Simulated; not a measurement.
# Si2W (I4/mmm): optical mode 4 A1g against strain, fitted and tested on a withheld row

System: Si2W (I4/mmm), 2 Si and 1 W in the cell. From the study “Si2W (I4/mmm): modes against uniaxial strain along c”.

Method: DFT PBEsol, scalar-relativistic, plane waves, PAW; PAW set soft_1. Settings shared by all rows: cutoff 420 eV. These are harmonic frequencies at zero temperature: anharmonic shifts, linewidths and thermal expansion are left out. Spin-orbit coupling is left out, which can matter for the heavy elements here. The PAW files were made for PBE; the program adapts parts of them to the functional of the run, but their partial waves stay those of PBE, an approximation that was not tested in this session. Only the zone centre was solved, so an instability at another wavevector cannot show here.

Optical modes are counted from below at rest and tracked from member to member by their patterns, and modes that stay within 0.3 cm⁻¹ of each other stand once; labels, where given, are those at rest; the edges not held and the atoms are relaxed in each cell; all runs use 20×20×20 k points and Methfessel-Paxton smearing of 0.2 eV.

The table, with one value held back:

```
strain (%)  optical mode 4 A1g (cm⁻¹)
        -4                          ?
        -3                      495.8
        -2                      479.4
        -1                      463.9
         0                      449.0
         1                      434.3
         2                      419.6
         3                      405.5
         4                      392.4
```

**Question.** Fit the rows given and predict the optical mode 4 A1g at strain = -4 %.

**Law.** A mode that keeps its pattern shifts smoothly with strain, linearly at first; a cubic holds the slope and its change. In symbols, ω = c0 + c1 x + c2 x² + c3 x³, x in %, with optical mode 4 A1g in cm⁻¹.

**Fit.** Least squares on 8 rows gives c0 = 448.822, c1 = -14.981, c2 = 0.2105 and c3 = -2.5253e-4.

| strain (%) | computed | fit | computed − fit |
| --- | --- | --- | --- |
| -3 | 495.8 | 495.67 | 0.13 |
| -2 | 479.4 | 479.63 | -0.23 |
| -1 | 463.9 | 464.01 | -0.11 |
| 0 | 449.0 | 448.82 | 0.18 |
| 1 | 434.3 | 434.05 | 0.25 |
| 2 | 419.6 | 419.70 | -0.10 |
| 3 | 405.5 | 405.77 | -0.27 |
| 4 | 392.4 | 392.25 | 0.15 |

At zero strain the mode shifts by -15 cm⁻¹, or -3.34 %, for each percent of strain.

**Prediction.** At strain = -4 % the law predicts 512.13 cm⁻¹. The computed value is 512.9 cm⁻¹, 0.77 above the prediction (0.2 % of it). The row lies beyond the fitted rows, so this is an extrapolation. The miss is 4.1 times the rms residual of the fit, 0.19.

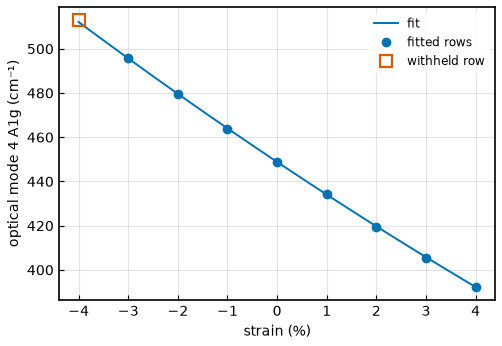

The rows, the fitted law and the withheld row.

Wall times in the study that this comes from, which may hold more runs than are used here (PBEsol, Si2W, 3 atoms, cutoff 420 eV), all on 4 threads of Arm Neoverse V1, shared host:

| run | k-mesh | runs | wall time |
| --- | --- | --- | --- |
| cell relaxation | 18×18×18 | 1 | 23 s |
| cell relaxation | 20×20×20 | 9 | 25 to 34 s each |
| DFPT phonons | 20×20×20 | 9 | 91 s to 1.8 min each |

[Logs are printed without paths, hosts, clocks, repeated set-up lines and the standing remarks that a program may print on its own settings, such as how far it seeks lower states.]

[Hosts, paths, dates, database ids (printed as entryN), source tags and the programs' standing remarks are cut or masked in the printed files.]
